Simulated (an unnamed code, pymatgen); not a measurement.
# Lattice constants of Lu: measured and computed

Lu in the hexagonal space group P6₃/mmc; a = 3.518 Å and c = 5.580 Å, as measured (Journal of Physics and Chemistry of Solids 36, 31 (1975)). The cell and the atoms were relaxed at zero pressure with eight functionals in the unnamed code.

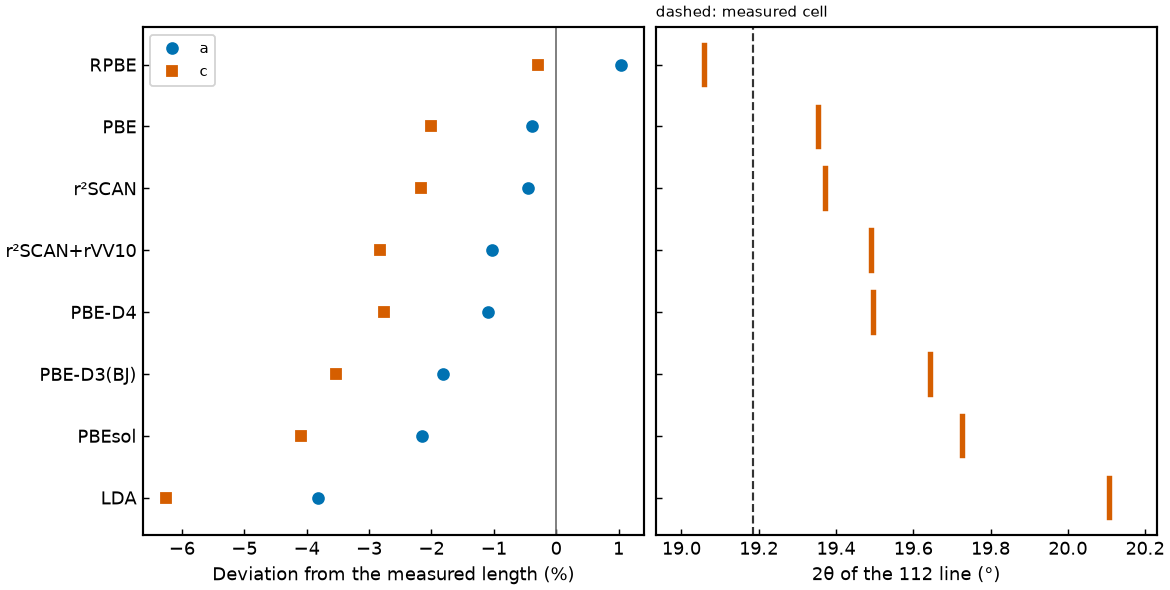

The volume deviates by −13.3 % with LDA, the smallest cell, to +1.8 % with RPBE, the largest. LDA, PBEsol and PBE follow in their usual order: LDA binds most strongly, PBE least. The dispersion correction in PBE-D3(BJ) makes the cell's volume 4.3 % smaller than with PBE alone. Measured against experiment, every functional gives a smaller c/a, by 1.3 % or more. That can be an error that they share or lie with the measured cell, its temperature for one. In a powder pattern that matters: with X-rays of 0.4959 Å the (112) line stands at 19.19° for the measured cell and between 19.06° and 20.11° for the computed ones. The computed cells leave out thermal expansion and zero-point motion, which usually make a real cell slightly larger; the temperature of the measurement isn't recorded.

| functional | a (Å) | c (Å) | volume (%) |
| --- | --- | --- | --- |
| measured | 3.518 | 5.580 |  |
| LDA | 3.383 | 5.231 | −13.3 |
| PBEsol | 3.442 | 5.353 | −8.2 |
| PBE-D3(BJ) | 3.454 | 5.383 | −7.0 |
| PBE-D4 | 3.479 | 5.426 | −4.9 |
| r²SCAN+rVV10 | 3.481 | 5.423 | −4.8 |
| r²SCAN | 3.502 | 5.459 | −3.0 |
| PBE | 3.504 | 5.469 | −2.8 |
| RPBE | 3.554 | 5.564 | +1.8 |

Run times and hardware (Lu), all on 4 threads of Intel Xeon Platinum 8259CL at 2.50GHz (Skylake/Cascade Lake), shared host:

| program | run | level | atoms | k-mesh | cutoff | wall time |
| --- | --- | --- | --- | --- | --- | --- |
| pymatgen | X-ray powder pattern | – | – | – | – | 3.1 s |
| unnamed code | cell relaxation | PBE | 2 | 11×11×6 | 420 eV | 14 s |
| unnamed code | cell relaxation | LDA | 2 | 11×11×6 | 420 eV | 14 s |
| unnamed code | cell relaxation | PBEsol | 2 | 11×11×6 | 420 eV | 11 s |
| unnamed code | cell relaxation | PBE-D3(BJ) | 2 | 11×11×6 | 420 eV | 11 s |
| unnamed code | cell relaxation | PBE-D4 | 2 | 11×11×6 | 420 eV | 14 s |
| unnamed code | cell relaxation | RPBE | 2 | 11×11×6 | 420 eV | 9 s |
| unnamed code | cell relaxation | r2SCAN | 2 | 11×11×6 | 500 eV | 22 s |
| unnamed code | cell relaxation | r2SCAN+rVV10 | 2 | 11×11×6 | 500 eV | 29 s |
